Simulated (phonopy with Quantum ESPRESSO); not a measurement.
# Vibrational modes of ZrB₂

ZrB₂ in the hexagonal space group P6/mmm. Drawn are three of the zone-centre modes. The arrows give direction and relative size of each atom's displacement. Modes computed with LDA in Quantum ESPRESSO and phonopy by finite displacements in a 1 × 1 × 1 supercell (15 × 15 × 12 k-points for the unit cell).

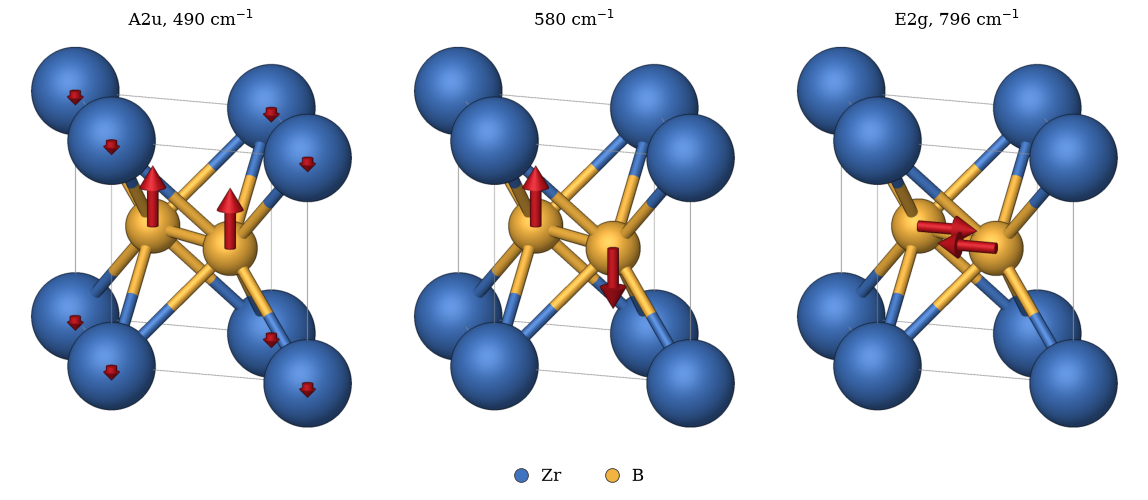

- The A2u mode at 490 cm⁻¹: B has 81 % of the kinetic energy.
- The mode at 580 cm⁻¹: only B atoms move.
- The E2g mode at 796 cm⁻¹ is twofold, so the motion can also point elsewhere; in it the Zr atom stays at rest and the B atoms move.

Measured cost: 97 s on 4 threads of Arm Neoverse V2, shared host (Quantum ESPRESSO, forces on displaced supercells, LDA, ZrB2, 3 atoms, k-mesh 15×15×12, supercell 1×1×1).

[This study's Quantum ESPRESSO runs used version 7.5.]
